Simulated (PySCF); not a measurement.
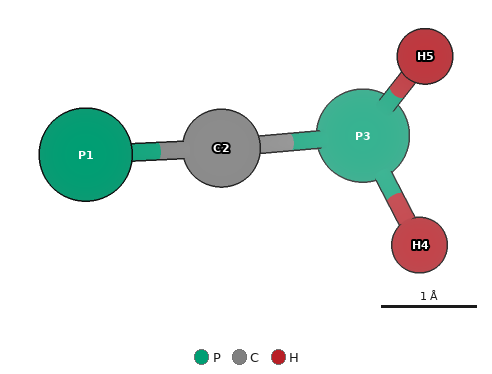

Fig. 1: The structure as given in the input (ball-and-stick view, seen at a tilt; atoms are numbered from 1 in the order of the input). Bond lengths as drawn: C–P 1.56 to 1.75 Å and H–P 1.40 Å.

# CH2P2: energy and gradient calculation

The run: energy and gradient calculation of CH2P2. Method and program: PBE0/def2-SVP, RKS (PySCF 2.14.0).

The geometry comes from this level: GFN2-xTB. Figures and captions count atoms from 1; the log counts them from 0 in places.

## The input (input.py)
```python
from pyscf import gto, dft

mol = gto.M(
    atom='''
P   -0.184270  -1.526160   1.855470
C   -0.179400  -0.463280   0.711510
P   -0.345190   0.838030  -0.445400
H   -0.313860   0.025160  -1.585910
H    1.022730   1.126250  -0.535670
''',
    basis='def2-svp',
    spin=0,
    charge=0,
    verbose=4,
    max_memory=1860,
)

mf = dft.RKS(mol, xc='pbe0')
mf.conv_tol = 1e-10
mf.grids.level = 5
mf.kernel()
if not mf.converged:
    mf = mf.newton().run(mf.mo_coeff, mf.mo_occ)

etot = mf.e_tot
print('E = %.10f Eh' % etot)
grad = mf.nuc_grad_method().kernel()
dip = mf.dip_moment()
pop, q = mf.mulliken_pop()
```

Run on 1 thread of Intel Xeon @ 2.70GHz, 189 GiB of memory available, shared host.

Run as:
```bash
OMP_NUM_THREADS=1 python input.py
```

## Output
```
PySCF version 2.14.0

[INPUT] num. atoms = 5
[INPUT] num. electrons = 38
[INPUT] charge = 0
[INPUT] spin (= nelec alpha-beta = 2S) = 0
[INPUT] symmetry False subgroup None
[INPUT] Mole.unit = angstrom
[INPUT] Symbol           X                Y                Z      unit          X                Y                Z       unit  Magmom
[INPUT]  1 P     -0.184270000000  -1.526160000000   1.855470000000 AA   -0.348219832974  -2.884024422266   3.506330132347 Bohr   0.0
[INPUT]  2 C     -0.179400000000  -0.463280000000   0.711510000000 AA   -0.339016866747  -0.875472318989   1.344559034889 Bohr   0.0
[INPUT]  3 P     -0.345190000000   0.838030000000  -0.445400000000 AA   -0.652314560939   1.583647184169  -0.841684015881 Bohr   0.0
[INPUT]  4 H     -0.313860000000   0.025160000000  -1.585910000000 AA   -0.593109441456   0.047545509294  -2.996935558209 Bohr   0.0
[INPUT]  5 H      1.022730000000   1.126250000000  -0.535670000000 AA    1.932679599376   2.128304047791  -1.012269593146 Bohr   0.0

nuclear repulsion = 112.277776218123
number of shells = 28
number of NR pGTOs = 110
number of NR cGTOs = 60
basis = def2-svp
ecp = {}

******** <class 'pyscf.dft.rks.RKS'> ********
method = RKS
initial guess = minao
damping factor = 0
level_shift factor = 0
DIIS = <class 'pyscf.scf.diis.CDIIS'>
diis_start_cycle = 1
diis_space = 8
diis_damp = 0
SCF conv_tol = 1e-10
SCF conv_tol_grad = None
SCF max_cycles = 50
direct_scf = True
direct_scf_tol = 1e-13
XC library pyscf.dft.libxc version 7.0.0
    S. Lehtola, C. Steigemann, M. J.T. Oliveira, and M. A.L. Marques.,  SoftwareX 7, 1–5 (2018)
XC functionals = pbe0
radial grids:
    Treutler-Ahlrichs [JCP 102, 346 (1995); DOI:10.1063/1.469408] (M4) radial grids

becke partition: Becke, JCP 88, 2547 (1988); DOI:10.1063/1.454033
pruning grids: <function nwchem_prune>
grids dens level: 5
symmetrized grids: False
atomic radii adjust function: <function treutler_atomic_radii_adjust>
small_rho_cutoff = 0
Set gradient conv threshold to 1e-05
Initial guess from minao.
tot grids = 177240
init E= -721.570113133056
  HOMO = -0.271791341338973  LUMO = -0.109369710869527  gap/eV = 4.41972
cycle= 1 E= -721.381453214392  delta_E= 0.189  |g|= 0.234  |ddm|= 2.43
  HOMO = -0.238126113568949  LUMO = -0.0358093732729117  gap/eV = 5.50532
cycle= 2 E= -721.324532919347  delta_E= 0.0569  |g|= 0.482  |ddm|= 0.652
  HOMO = -0.256658471545181  LUMO = -0.0550694686435955  gap/eV = 5.48552
cycle= 3 E= -721.392959447114  delta_E= -0.0684  |g|= 0.115  |ddm|= 0.531
  HOMO = -0.261115828977038  LUMO = -0.061097520224914  gap/eV = 5.44278
cycle= 4 E= -721.397301377177  delta_E= -0.00434  |g|= 0.0143  |ddm|= 0.143
  HOMO = -0.261125216128982  LUMO = -0.0591571921180063  gap/eV = 5.49583
cycle= 5 E= -721.397369226884  delta_E= -6.78e-05  |g|= 0.00464  |ddm|= 0.0304
  HOMO = -0.260809493056698  LUMO = -0.0593180806553182  gap/eV = 5.48286
cycle= 6 E= -721.397377933481  delta_E= -8.71e-06  |g|= 0.000458  |ddm|= 0.00946
  HOMO = -0.26086940951268  LUMO = -0.0593264599670551  gap/eV = 5.48426
cycle= 7 E= -721.39737800803  delta_E= -7.45e-08  |g|= 0.000128  |ddm|= 0.00081
  HOMO = -0.260863686674049  LUMO = -0.0593184099788475  gap/eV = 5.48433
cycle= 8 E= -721.397378014511  delta_E= -6.48e-09  |g|= 2.07e-05  |ddm|= 0.0002
  HOMO = -0.260863672535578  LUMO = -0.0593199309915864  gap/eV = 5.48428
cycle= 9 E= -721.397378014796  delta_E= -2.85e-10  |g|= 2.81e-06  |ddm|= 5.62e-05
  HOMO = -0.260863636715184  LUMO = -0.0593197452522642  gap/eV = 5.48429
cycle= 10 E= -721.397378014803  delta_E= -6.59e-12  |g|= 8.98e-07  |ddm|= 8.3e-06
  HOMO = -0.260863733478275  LUMO = -0.0593198898248519  gap/eV = 5.48429
```

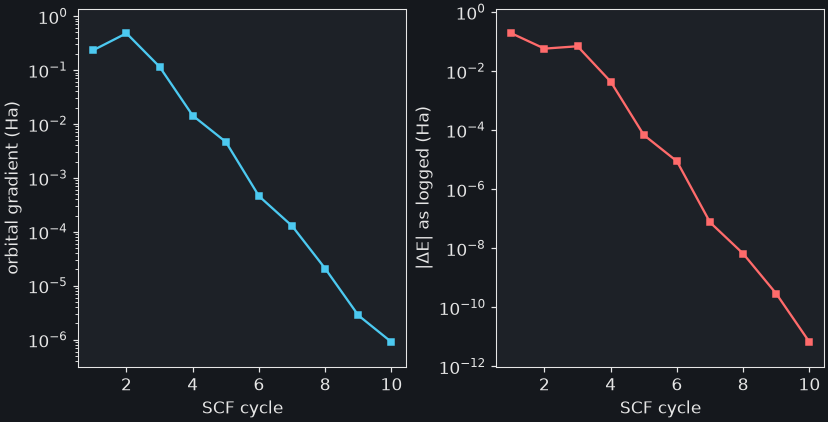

Fig. 2: Convergence of the self-consistent field: orbital gradient and size of the energy change against the SCF cycle. The residual comes down, with one marked jump up, by a factor of about 2, at step 2.

```
Extra cycle  E= -721.397378014807  delta_E= -4.09e-12  |g|= 8.69e-07  |ddm|= 2.99e-06
converged SCF energy = -721.397378014807
E = -721.3973780148 Eh

******** <class 'pyscf.grad.rks.Gradients'> for <class 'pyscf.dft.rks.RKS'> ********
unit = Eh/Bohr
grid_response = False
--------------- RKS gradients ---------------
         x                y                z
0 P    -0.0005698438    -0.0063870435     0.0078573070
1 C     0.0019758122     0.0150052643    -0.0189174901
2 P     0.0083969143    -0.0084720777    -0.0015947222
3 H     0.0021297833     0.0057280511     0.0118322296
4 H    -0.0119328455    -0.0058732245     0.0008219671
----------------------------------------------
Dipole moment(X, Y, Z, Debye):  0.49657,  0.19296, -0.82428
 ** Mulliken pop  **
pop of  0 P 1s            1.99944
pop of  0 P 2s            1.98612
pop of  0 P 3s            1.26152
pop of  0 P 4s            0.65156
pop of  0 P 2px           1.97387
pop of  0 P 2py           1.97533
pop of  0 P 2pz           1.97529
pop of  0 P 3px           0.42258
pop of  0 P 3py           0.49392
pop of  0 P 3pz           0.49500
pop of  0 P 4px           0.57743
pop of  0 P 4py           0.51249
pop of  0 P 4pz           0.50344
pop of  0 P 3dxy          0.01265
pop of  0 P 3dyz          0.02738
pop of  0 P 3dz^2         0.02399
pop of  0 P 3dxz          0.01466
pop of  0 P 3dx2-y2       0.01271
pop of  1 C 1s            1.98794
pop of  1 C 2s            0.99546
pop of  1 C 3s            0.31831
pop of  1 C 2px           0.56104
pop of  1 C 2py           0.66906
pop of  1 C 2pz           0.68367
pop of  1 C 3px           0.46636
pop of  1 C 3py           0.30541
pop of  1 C 3pz           0.30961
pop of  1 C 3dxy          0.00333
pop of  1 C 3dyz          0.00486
pop of  1 C 3dz^2         0.00533
pop of  1 C 3dxz          0.00332
pop of  1 C 3dx2-y2       0.00249
pop of  2 P 1s            1.99936
pop of  2 P 2s            1.98419
pop of  2 P 3s            1.21459
pop of  2 P 4s            0.46603
pop of  2 P 2px           1.97560
pop of  2 P 2py           1.97555
pop of  2 P 2pz           1.97383
pop of  2 P 3px           0.53175
pop of  2 P 3py           0.52699
pop of  2 P 3pz           0.46585
pop of  2 P 4px           0.61952
pop of  2 P 4py           0.56002
pop of  2 P 4pz           0.38718
pop of  2 P 3dxy          0.01406
pop of  2 P 3dyz          0.05235
pop of  2 P 3dz^2         0.02949
pop of  2 P 3dxz          0.00885
pop of  2 P 3dx2-y2       0.03824
pop of  3 H 1s            0.72785
pop of  3 H 2s            0.22468
pop of  3 H 2px           0.00350
pop of  3 H 2py           0.00624
pop of  3 H 2pz           0.00832
pop of  4 H 1s            0.72781
pop of  4 H 2s            0.22452
pop of  4 H 2px           0.01198
pop of  4 H 2py           0.00374
pop of  4 H 2pz           0.00234
 ** Mulliken atomic charges  **
charge of    0P =      0.08061
charge of    1C =     -0.31620
charge of    2P =      0.17656
charge of    3H =      0.02942
charge of    4H =      0.02960
```

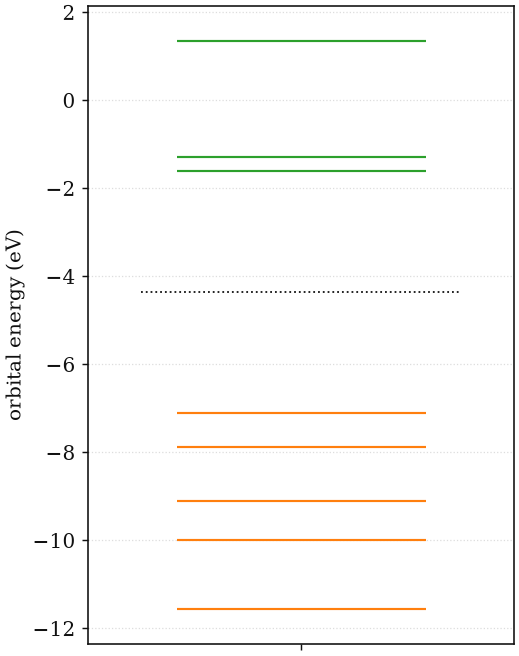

Fig. 3: Orbital energies near the frontier; the dotted line parts filled from empty levels, and levels within 0.02 eV of each other stand side by side. Highest filled −7.10 eV, lowest empty −1.61 eV, 5.49 eV apart.

## Summary

```csv
quantity,value
outcome,converged
total energy,−721.397378 hartree
basis functions,60
largest force,1.246 eV/Å
HOMO,−7.10 eV
LUMO,−1.61 eV
dipole moment,0.98 D
wall time,17 s
peak memory,0.6 GiB
```
